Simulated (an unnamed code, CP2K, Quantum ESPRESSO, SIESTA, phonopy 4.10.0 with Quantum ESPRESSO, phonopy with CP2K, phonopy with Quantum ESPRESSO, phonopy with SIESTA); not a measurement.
**BN (P6_3mc): zone-centre modes from displaced atoms**

Is this structure of BN (P6_3mc) stable at the zone centre, and do the programs agree?

Program: Quantum ESPRESSO 7.5. Level of theory: DFT LDA, plane waves, GBRV ultrasoft pseudopotentials (first level). Results are calculated unless marked as measured.

**1. The starting structure**

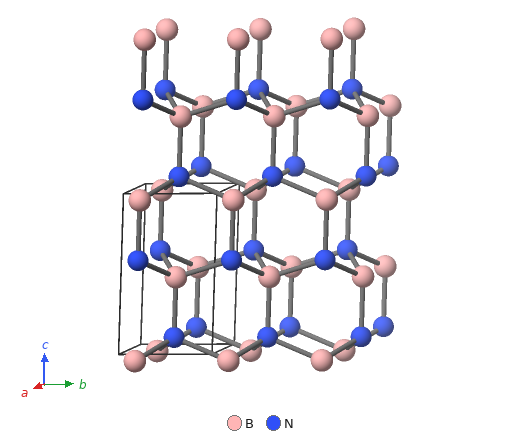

Start, viewed slightly off an axis; boron pink, nitrogen blue. 2×3×2 cells are drawn. Some periodic images of atoms are drawn too.

**2. A first look**

A cheap run with smearing and empty bands tells whether the crystal has a gap, which sets the smearing width and the k meshes later on.

This step: DFT LDA, scalar-relativistic, plane waves, PAW; PAW set soft_1 (unnamed code).

File input.yaml:

```yaml
crystal:
  lattice:
    - [2.5539396, 0.0, 0.0]
    - [-1.2769698, 2.21177657, 0.0]
    - [0.0, 0.0, 4.226855]
  atoms:
    - { symbol: B, position: [0.66666667, 0.33333333, 0.999724] }
    - { symbol: B, position: [0.33333333, 0.66666667, 0.499724] }
    - { symbol: "N", position: [0.66666667, 0.33333333, 0.625276] }
    - { symbol: "N", position: [0.33333333, 0.66666667, 0.125276] }
kpoints:
  mp_grid: { grid: [9, 9, 4] }
hamiltonian:
  xc: lda
  pseudopotentials: { kind: paw, paw: { folder: soft_1 }, xc_functional: pbe }
scf:
  occupations: { method: gaussian, width: 0.1 }
output:
  forces: true
  stress: true
  eigenvalues: true
```

Command:

```bash
dft run input.yaml --threads 4 --pin off --max-ram 9216MiB --backend cpu --events-out ev --progress --plain --runs-dir out
```

Numbers of over 12 decimals in the logs are rounded to 6 here.

Output:

```text
Engine: dft, aarch64-unknown-linux-gnu
Pseudopotentials: kind: paw
Pseudopotential: B, paw, valence charge 3, recommended cutoff 420 eV (normal), soft_1/B.paw
Pseudopotential: N, paw, valence charge 5, recommended cutoff 420 eV (normal), soft_1/N.paw
Functional definition: SPW92
  exchange = slater_x
  correlation = pw_c
Crystal: 4 atoms, lattice volume = 23.876 Å³
Basis set: ecut = 420 eV, 465 PW (Γ)
Bands: 12, of which v1, the nominal top of the filled ones, is band 8 counted from 1 (7 counted from 0)
Symmetry: 12 space group operations
Space group: P63mc (ITA 186), of the structure as read, at distance tolerance 2.9e-5 Å
k-points: 36 of 324 (time reversal used)
Non-local potential: B, projectors of the file, l = 0: 2, l = 1: 2, l = 2: 1
Non-local potential: N, projectors of the file, l = 0: 2, l = 1: 2, l = 2: 1
PAW form: soft (Blöchl's): semilocal exchange-correlation on the pseudo side does not see the compensation charge
[...]
E_closure    = -0.000000  (closes the sum)
  Σ components = -1052.831572   (vs F -1052.831572, Δ=0.00e0)
--- Forces (eV/Å), atoms counted from 1 ---
  atom   1  B      0.00000000    -0.00000000     0.02483022
  atom   2  B      0.00000000     0.00000000     0.02483022
  atom   3  N      0.00000000     0.00000000    -0.02482301
  atom   4  N     -0.00000000    -0.00000000    -0.02482301
  max |Σ_I F_I| component: 1.44e-5 eV/Å
--- Stress (GPa, compression-positive) ---
      -13.799581      -0.000000       0.000000
        0.000000     -13.799581       0.000000
        0.000000       0.000000     -14.191473
  P = ⅓ Tr σ = -13.9302 GPa (-139.302 kbar)
--- Band table (eV; the first three rows and the last of 36) ---
  k-point 0: bands = [... 4 lower, 8.7955, 10.6217, 10.9003, 10.9003, 19.1067, 19.1067, 19.3216, 20.3732]
  k-point 1: bands = [... 4 lower, 9.0531, 9.0531, 10.5261, 10.5261, 19.5419, 19.5419, 19.9326, 20.3448]
  k-point 2: bands = [... 4 lower, 9.7337, 9.7337, 9.7337, 9.7337, 20.2662, 20.2662, 20.6497, 20.6497]
  k-point 35: bands = [... 4 lower, 3.1857, 3.1857, 7.8798, 7.8798, 20.1096, 20.1096, 20.8317, 20.8317]
[key lines of the parts left out:]
SCF converged after 7 iterations
Free energy (F): -1052.831572 eV
Fermi energy:    13.392103 eV
```

Elapsed: 0.4 s, on 4 threads of Arm Neoverse V2, shared host; peak memory 0.26 GiB.

Worked out from the results:

| Property | Result |
| --- | --- |
| pressure | -13.93 GPa |
| gap on the k-mesh | 4.984 eV |
| volume per atom | 5.969 Å³ |

A gap of 5.0 eV opens on this mesh, so the crystal is taken as an insulator; the start stands at -14 GPa.

**3. The level's own cell, Quantum ESPRESSO LDA**

A level has its own equilibrium cell, which is sought here; levels that aren't relaxed below take the first one's cell. Plane waves with GBRV ultrasoft potentials: the basis doesn't move with the atoms and converges with the cutoff.

This step: DFT LDA, plane waves, GBRV ultrasoft pseudopotentials (Quantum ESPRESSO 7.5).

File relax.py:

```python
import os
import numpy as np
from ase.io import read, write
from ase.calculators.espresso import Espresso, EspressoProfile
from ase.constraints import FixSymmetry
from ase.optimize import BFGS
from ase.filters import FrechetCellFilter

def calculator(label):
    return Espresso(profile=EspressoProfile(command='mpirun -n 4 pw.x -nk 4', pseudo_dir=os.path.abspath('pseudo')), directory=label,
                    pseudopotentials={'B': 'B.upf', 'N': 'N.upf'}, kpts=(9, 9, 6),
                    input_data=dict(ecutwfc=61.0, ecutrho=366.0, occupations='smearing', smearing='gaussian', degauss=0.002, conv_thr=1e-10,
                                    mixing_beta=0.7, electron_maxstep=200, tprnfor=True, tstress=True, disk_io='none'))

atoms = read('POSCAR')
atoms.set_constraint(FixSymmetry(atoms, symprec=1e-3))
atoms.calc = calculator('relax')
opt = BFGS(FrechetCellFilter(atoms), trajectory='relax.traj')
if not opt.run(fmax=0.002, steps=80):
    raise RuntimeError('relaxation not converged')
print('cell', atoms.cell.cellpar().round(4), 'volume per atom', round(atoms.get_volume() / len(atoms), 4))
```

File POSCAR:

```
B  N 
 1.0000000000000000
     2.5539396000000001    0.0000000000000000    0.0000000000000000
    -1.2769698000000000    2.2117765700000001    0.0000000000000000
     0.0000000000000000    0.0000000000000000    4.2268549999999996
 B   N  
   2   2
Direct
  0.6666666700000000  0.3333333300000000  0.9997239999999998
  0.3333333300000000  0.6666666700000000  0.4997239999999999
  0.6666666700000000  0.3333333300000000  0.6252759999999999
  0.3333333300000000  0.6666666700000000  0.1252760000000000
```

Command:

```bash
python relax.py
```

Output:

```text
[clock times left out]
Step          Energy          fmax
BFGS:    0     -727.645472        0.481162
BFGS:    1     -727.654082        0.409991
BFGS:    2     -727.675854        0.035422
BFGS:    3     -727.675938        0.011129
BFGS:    4     -727.675943        0.001924
cell [  2.5259   2.5259   4.179   90.      90.     120.    ] volume per atom 5.7727
```

Relaxation path:

| step | energy less that of the first step (eV) | largest force (eV/Å) | volume (Å³) |
| --- | --- | --- | --- |
| 1 | 0.0000 | 0.0204 | 23.88 |
| 2 | -0.0086 | 0.0034 | 23.76 |
| 3 | -0.0304 | 0.0358 | 23.08 |
| 4 | -0.0305 | 0.0113 | 23.09 |
| 5 | -0.0305 | 0.0005 | 23.09 |

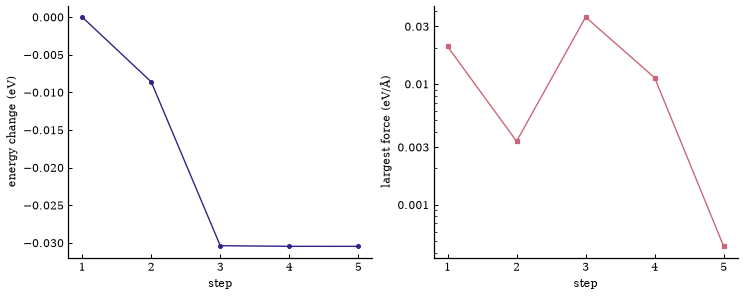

Energy and largest force along the relaxation.

| conventional cell, symmetrised | before | after | change |
| --- | --- | --- | --- |
| a (Å) | 2.554 | 2.526 | -1.1 % |
| b (Å) | 2.554 | 2.526 | -1.1 % |
| c (Å) | 4.227 | 4.179 | -1.1 % |
| volume (Å³/atom) | 5.97 | 5.77 | -3.3 % |

The relaxed structure:

```cif
data_structure
_symmetry_space_group_name_H-M 'P 1'
_symmetry_Int_Tables_number 1
_cell_length_a 2.5259
_cell_length_b 2.5259
_cell_length_c 4.1790
_cell_angle_alpha 90.000
_cell_angle_beta 90.000
_cell_angle_gamma 120.000
_cell_volume 23.09
loop_
_atom_site_label
_atom_site_type_symbol
_atom_site_fract_x
_atom_site_fract_y
_atom_site_fract_z
_atom_site_occupancy
B1 B 0.66667 0.33333 0.99970 1
B2 B 0.33333 0.66667 0.49970 1
N3 N 0.66667 0.33333 0.62530 1
N4 N 0.33333 0.66667 0.12530 1
```

Worked out from the results:

```
volume per atom : 5.773 Å³
```

The cutoff is raised for this step, since the stress converges more slowly than the forces and a low one would shrink the cell.

**4. Displaced cells, Quantum ESPRESSO LDA (own cell)**

At the zone centre all cells move alike, so single atoms of the unit cell are moved, by 0.02 Å along the few directions that symmetry leaves unlike.

File forces.py:

```python
import os
import numpy as np
from ase.io import read, write
from ase.calculators.espresso import Espresso, EspressoProfile
from glob import glob

def calculator(label):
    return Espresso(profile=EspressoProfile(command='mpirun -n 4 pw.x -nk 4', pseudo_dir=os.path.abspath('pseudo')), directory=label,
                    pseudopotentials={'B': 'B.upf', 'N': 'N.upf'}, kpts=(9, 9, 6),
                    input_data=dict(ecutwfc=45.0, ecutrho=270.0, occupations='smearing', smearing='gaussian', degauss=0.002, conv_thr=1e-10,
                                    mixing_beta=0.7, electron_maxstep=200, tprnfor=True, tstress=False, disk_io='none'))

forces = []
for name in sorted(glob('POSCAR-*')):
    atoms = read(name, format='vasp')
    atoms.calc = calculator(name.replace('POSCAR', 'disp'))
    forces.append(atoms.get_forces())
    print(name, 'energy', round(atoms.get_potential_energy(), 6), 'eV  largest force', round(float(abs(forces[-1]).max()), 5), 'eV/A', flush=True)
np.save('forces.npy', np.array(forces))
```

File POSCAR:

```
B  N 
 1.0000000000000000
     2.5259152398341369    0.0000000000000000    0.0000000000000000
    -1.2629576199170685    2.1875067655026261    0.0000000000000000
     0.0000000000000000    0.0000000000000000    4.1789993999999995
 B   N  
   2   2
Direct
  0.6666666666666667  0.3333333333333333  0.9997027000000002
  0.3333333333333334  0.6666666666666666  0.4997027000000001
  0.6666666666666667  0.3333333333333333  0.6252972999999999
  0.3333333333333334  0.6666666666666666  0.1252973000000000
```

File displace.py:

```python
import phonopy
from phonopy.interface.calculator import read_crystal_structure, write_supercells_with_displacements

cell, info = read_crystal_structure('POSCAR', interface_mode='vasp')
ph = phonopy.Phonopy(cell, supercell_matrix=[1, 1, 1], primitive_matrix='P')
ph.generate_displacements(distance=0.02)
write_supercells_with_displacements('vasp', ph.supercell, ph.supercells_with_displacements)
ph.save('phonopy_disp.yaml')
print(len(ph.supercells_with_displacements), 'displaced supercells of', len(ph.supercell), 'atoms')
```

Command:

```bash
python displace.py
python forces.py
```

Output:

```text
POSCAR-001 energy -727.649974 eV  largest force 0.61205 eV/A
POSCAR-002 energy -727.649911 eV  largest force 0.63928 eV/A
POSCAR-003 energy -727.649555 eV  largest force 0.67797 eV/A
POSCAR-004 energy -727.649574 eV  largest force 0.65783 eV/A
```

The largest force components lie between 0.61 and 0.68 eV/Å. The forces are taken at 45 Ry, well under the cutoff of the relaxation, so they carry a larger basis error.

**5. Force constants by phonopy, Quantum ESPRESSO LDA (own cell)**

Forces over shifts give the constants, symmetry fills in the rest, and the drift of the forces is removed so that the acoustic modes vanish at Γ.

File phonons.py:

```python
import numpy as np
import phonopy

ph = phonopy.load('phonopy_disp.yaml', produce_fc=False, is_nac=False)
f = np.load('forces.npy')
ph.forces = f - f.mean(axis=1, keepdims=True)
ph.produce_force_constants()
ph.symmetrize_force_constants()
ph.run_qpoints([[0, 0, 0]])
print('THz', np.round(ph.qpoints.frequencies[0], 3))
ph.set_irreps([0, 0, 0], degeneracy_tolerance=0.05)
ph.show_irreps()
```

Command:

```bash
python phonons.py
```

Output:

```text
THz [-0.    -0.     0.    14.237 14.237 29.502 29.502 29.504 31.43  32.409
 32.409 34.002]

-------------------------------
  Irreducible representations
-------------------------------
q-point: [0. 0. 0.]
Point group: 6mm
Point group at q-point: 6mm

Original rotation matrices:

     1         2         3         4         5         6
 --------  --------  --------  --------  --------  --------
  1  0  0   1 -1  0   0 -1  0  -1  0  0  -1  1  0   0  1  0
  0  1  0   1  0  0   1 -1  0   0 -1  0  -1  0  0  -1  1  0
  0  0  1   0  0  1   0  0  1   0  0  1   0  0  1   0  0  1

     7         8         9        10        11        12
 --------  --------  --------  --------  --------  --------
  0  1  0   1  0  0   1 -1  0   0 -1  0  -1  0  0  -1  1  0
  1  0  0   1 -1  0   0 -1  0  -1  0  0  -1  1  0   0  1  0
  0  0  1   0  0  1   0  0  1   0  0  1   0  0  1   0  0  1

Transformation matrix:

 1.000  0.000  0.000
 0.000  1.000  0.000
 0.000  0.000  1.000

Rotation matrices after transformation matrix:

     E        C6        C3        C2        C3        C6
 --------  --------  --------  --------  --------  --------
  1  0  0   1 -1  0   0 -1  0  -1  0  0  -1  1  0   0  1  0
  0  1  0   1  0  0   1 -1  0   0 -1  0  -1  0  0  -1  1  0
  0  0  1   0  0  1   0  0  1   0  0  1   0  0  1   0  0  1

    sgd       sgv       sgd       sgv       sgd       sgv
 --------  --------  --------  --------  --------  --------
  0  1  0   1  0  0   1 -1  0   0 -1  0  -1  0  0  -1  1  0
  1  0  0   1 -1  0   0 -1  0  -1  0  0  -1  1  0   0  1  0
  0  0  1   0  0  1   0  0  1   0  0  1   0  0  1   0  0  1

Character table:

  1 (  -0.000): Not found. Try adjusting tolerance value in IRREPS.
    ( 3,   0.0) ( 2,   0.0) ( 0,   0.0) ( 1, 180.0) ( 0,   0.0) ( 2,   0.0)
    ( 1,   0.0) ( 1,   0.0) ( 1,   0.0) ( 1,   0.0) ( 1,   0.0) ( 1,   0.0)

  4 (  14.237): E2
    ( 2,   0.0) ( 1, 180.0) ( 1, 180.0) ( 2,   0.0) ( 1, 180.0) ( 1, 180.0)
    ( 0,   0.0) ( 0,   0.0) ( 0,   0.0) ( 0,   0.0) ( 0,   0.0) ( 0,   0.0)

  6 (  29.502): Not found. Try adjusting tolerance value in IRREPS.
    ( 3,   0.0) ( 2, 180.0) ( 0,   0.0) ( 1,   0.0) ( 0,   0.0) ( 2, 180.0)
    ( 1, 180.0) ( 1,   0.0) ( 1, 180.0) ( 1,   0.0) ( 1, 180.0) ( 1,   0.0)

  9 (  31.430): A1
    ( 1,   0.0) ( 1,   0.0) ( 1,   0.0) ( 1,   0.0) ( 1,   0.0) ( 1,   0.0)
    ( 1,   0.0) ( 1,   0.0) ( 1,   0.0) ( 1,   0.0) ( 1,   0.0) ( 1,   0.0)

 10 (  32.409): E1
    ( 2,   0.0) ( 1,   0.0) ( 1, 180.0) ( 2, 180.0) ( 1, 180.0) ( 1,   0.0)
    ( 0,   0.0) ( 0,   0.0) ( 0,   0.0) ( 0,   0.0) ( 0,   0.0) ( 0,   0.0)

 12 (  34.002): B1
    ( 1,   0.0) ( 1, 180.0) ( 1,   0.0) ( 1, 180.0) ( 1,   0.0) ( 1, 180.0)
    ( 1, 180.0) ( 1,   0.0) ( 1, 180.0) ( 1,   0.0) ( 1, 180.0) ( 1,   0.0)
```

Numbers from this step:

```yaml
highest_optical_zone_centre_mode_no_lo_to_term: 1134 cm⁻¹
lowest_optical_zone_centre_mode: 474.9 cm⁻¹
```

No LO-TO term; unit eigenvectors of the mass-weighted matrix. Modes at Γ, with each element's share of the kinetic energy:

| mode | frequency (cm⁻¹) | B % | N % |
| --- | --- | --- | --- |
| 1 | 0.0 | 44 | 56 |
| 2 | 0.0 | 44 | 56 |
| 3 | 0.0 | 44 | 56 |
| 4 | 474.9 | 40 | 60 |
| 5 | 474.9 | 40 | 60 |
| 6 | 984.1 | 60 | 40 |
| 7 | 984.1 | 60 | 40 |
| 8 | 984.1 | 21 | 79 |
| 9 | 1048.4 | 56 | 44 |
| 10 | 1081.0 | 56 | 44 |
| 11 | 1081.0 | 56 | 44 |
| 12 | 1134.2 | 79 | 21 |

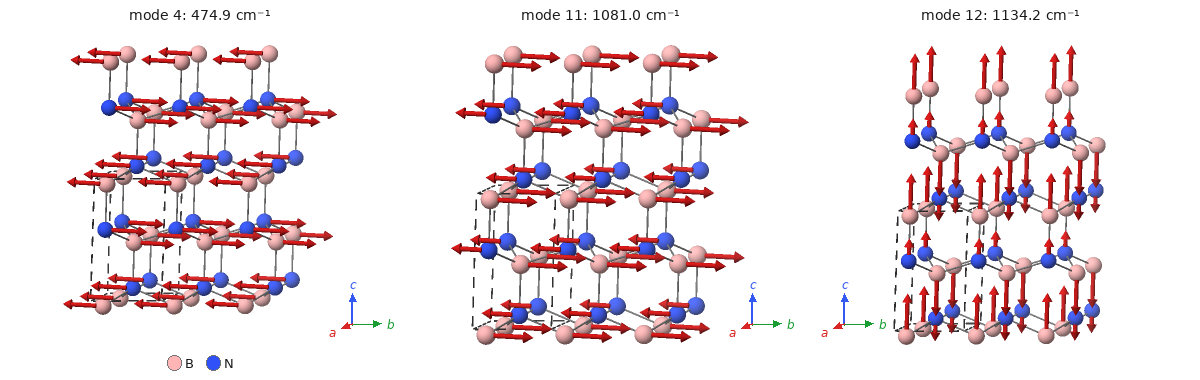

Displacement patterns of modes 4, 11 and 12 at Γ; arrows are exaggerated. 2×3×2 cells are drawn. Some periodic images of atoms are drawn too.

The lowest optical mode at Γ lies at 475 cm⁻¹.

**6. The level's own cell, SIESTA LDA TZP**

A level has its own equilibrium cell, which is sought here; levels that aren't relaxed below take the first one's cell. Strictly confined atomic orbitals (TZP) keep the basis small; forces then carry an error of the basis and a ripple from the real-space grid.

This step: DFT LDA, numerical atomic orbitals (TZP), PseudoDojo norm-conserving pseudopotentials converted to PSML (SIESTA 5.4.2).

File relax.py:

```python
import os
import numpy as np
from ase.io import read, write
from ase.units import Rydberg
from ase.calculators.siesta import Siesta
from ase.calculators.siesta.parameters import Species
from ase.constraints import FixSymmetry
from ase.optimize import BFGS
from ase.filters import FrechetCellFilter

def calculator(label):
    return Siesta(label='siesta', directory=label, command='mpirun -n 4 siesta < PREFIX.fdf > PREFIX.out', xc='PW92', basis_set='TZP',
                  energy_shift=0.01 * Rydberg, mesh_cutoff=800 * Rydberg, spin='non-polarized', pseudo_path=os.path.abspath('pseudo'), symlink_pseudos=True,
                  species=[Species(symbol=e, basis_set='TZP', pseudopotential=e + '.psml') for e in ['B', 'N']],
                  fdf_arguments={'kgrid.MonkhorstPack': ['9 0 0 0.0', '0 9 0 0.0', '0 0 6 0.0'], 'SCF.DM.Tolerance': 1e-6, 'MaxSCFIterations': 200, 'SCF.MustConverge': True,
                                 'ElectronicTemperature': '0.01 eV', 'SCF.Mixer.Weight': 0.2, 'SCF.Mixer.History': 8, 'Diag.ParallelOverK': True,
                                 'Grid.CellSampling': ['0.5 0.5 0.0', '0.5 0.0 0.5', '0.0 0.5 0.5']})

atoms = read('POSCAR')
atoms.set_constraint(FixSymmetry(atoms, symprec=1e-3))
atoms.calc = calculator('relax')
opt = BFGS(FrechetCellFilter(atoms), trajectory='relax.traj')
if not opt.run(fmax=0.002, steps=80):
    raise RuntimeError('relaxation not converged')
print('cell', atoms.cell.cellpar().round(4), 'volume per atom', round(atoms.get_volume() / len(atoms), 4))
```

POSCAR is that of step 4.

Command:

```bash
python relax.py
```

Output:

```text
[clock times left out]
Step          Energy          fmax
BFGS:    0     -730.226434        0.072807
BFGS:    1     -730.226649        0.061056
BFGS:    2     -730.227146        0.019972
BFGS:    3     -730.227165        0.008364
BFGS:    4     -730.227167        0.000958
cell [  2.5302   2.5302   4.186   90.      90.     120.    ] volume per atom 5.8021
```

Step by step:

| step | energy less that of the first step (eV) | largest force (eV/Å) | volume (Å³) |
| --- | --- | --- | --- |
| 1 | 0.0000 | 0.0162 | 23.09 |
| 2 | -0.0002 | 0.0037 | 23.11 |
| 3 | -0.0007 | 0.0199 | 23.20 |
| 4 | -0.0007 | 0.0083 | 23.21 |
| 5 | -0.0007 | 0.0005 | 23.21 |

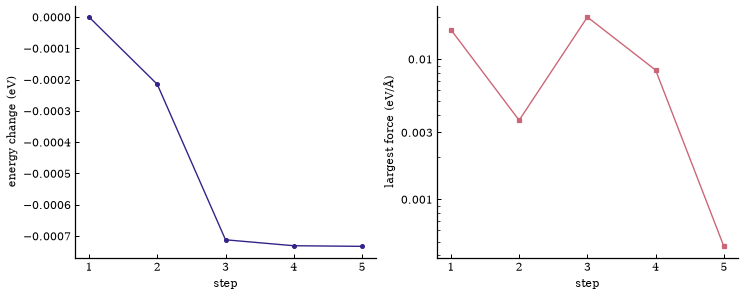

Energy and largest force along the relaxation.

| conventional cell, symmetrised | before | after | change |
| --- | --- | --- | --- |
| a (Å) | 2.526 | 2.530 | +0.2 % |
| b (Å) | 2.526 | 2.530 | +0.2 % |
| c (Å) | 4.179 | 4.186 | +0.2 % |
| volume (Å³/atom) | 5.77 | 5.80 | +0.5 % |

Final coordinates:

```
CELL_PARAMETERS angstrom
2.53020 0.00000 0.00000
-1.26510 2.19122 0.00000
0.00000 0.00000 4.18605
ATOMIC_POSITIONS crystal
B 0.66667 0.33333 0.99964
B 0.33333 0.66667 0.49964
N 0.66667 0.33333 0.62535
N 0.33333 0.66667 0.12535
```

Numbers from this step:

```yaml
volume_per_atom: 5.802 Å³
```

Its volume is 0.5 % above that of the first level.

**7. Forces on displaced atoms, SIESTA LDA TZP (own cell)**

File forces.py:

```python
import os
import numpy as np
from ase.io import read, write
from ase.units import Rydberg
from ase.calculators.siesta import Siesta
from ase.calculators.siesta.parameters import Species
from glob import glob

def calculator(label):
    return Siesta(label='siesta', directory=label, command='mpirun -n 4 siesta < PREFIX.fdf > PREFIX.out', xc='PW92', basis_set='TZP',
                  energy_shift=0.01 * Rydberg, mesh_cutoff=800 * Rydberg, spin='non-polarized', pseudo_path=os.path.abspath('pseudo'), symlink_pseudos=True,
                  species=[Species(symbol=e, basis_set='TZP', pseudopotential=e + '.psml') for e in ['B', 'N']],
                  fdf_arguments={'kgrid.MonkhorstPack': ['9 0 0 0.0', '0 9 0 0.0', '0 0 6 0.0'], 'SCF.DM.Tolerance': 1e-6, 'MaxSCFIterations': 200, 'SCF.MustConverge': True,
                                 'ElectronicTemperature': '0.01 eV', 'SCF.Mixer.Weight': 0.2, 'SCF.Mixer.History': 8, 'Diag.ParallelOverK': True,
                                 'Grid.CellSampling': ['0.5 0.5 0.0', '0.5 0.0 0.5', '0.0 0.5 0.5']})

forces = []
for name in sorted(glob('POSCAR-*')):
    atoms = read(name, format='vasp')
    atoms.calc = calculator(name.replace('POSCAR', 'disp'))
    forces.append(atoms.get_forces())
    print(name, 'energy', round(atoms.get_potential_energy(), 6), 'eV  largest force', round(float(abs(forces[-1]).max()), 5), 'eV/A', flush=True)
np.save('forces.npy', np.array(forces))
```

File POSCAR:

```
B  N 
 1.0000000000000000
     2.5301972278373732    0.0000000000000000    0.0000000000000000
    -1.2650986139186862    2.1912150758921283    0.0000000000000000
     0.0000000000000000    0.0000000000000000    4.1860452999999991
 B   N  
   2   2
Direct
  0.6666666666666666  0.3333333333333333  0.9996421999999999
  0.3333333333333333  0.6666666666666666  0.4996422000000000
  0.6666666666666666  0.3333333333333333  0.6253540000000000
  0.3333333333333333  0.6666666666666666  0.1253540000000000
```

displace.py is that of step 4.

Command:

```bash
python displace.py
python forces.py
```

Output:

```text
POSCAR-001 energy -730.220357 eV  largest force 0.61782 eV/A
POSCAR-002 energy -730.220251 eV  largest force 0.64734 eV/A
POSCAR-003 energy -730.219836 eV  largest force 0.69348 eV/A
POSCAR-004 energy -730.219896 eV  largest force 0.67081 eV/A
```

Worked out from the results:

| Item | Value |
| --- | --- |
| net force left over, by displaced cell | 4.60e-4, 3.10e-4, 3.20e-4, 2.00e-4 eV/Å |

The largest force components lie between 0.62 and 0.69 eV/Å.

[end of part 1 of 2]

[Host names and launcher messages were left out of these logs when they were recorded.]

[Logs are printed without paths, hosts, clocks, repeated set-up lines and the standing remarks that a program may print on its own settings, such as how far it seeks lower states.]

[Hosts, paths, dates, database ids (printed as entryN), source tags and the programs' standing remarks are cut or masked in the printed files.]
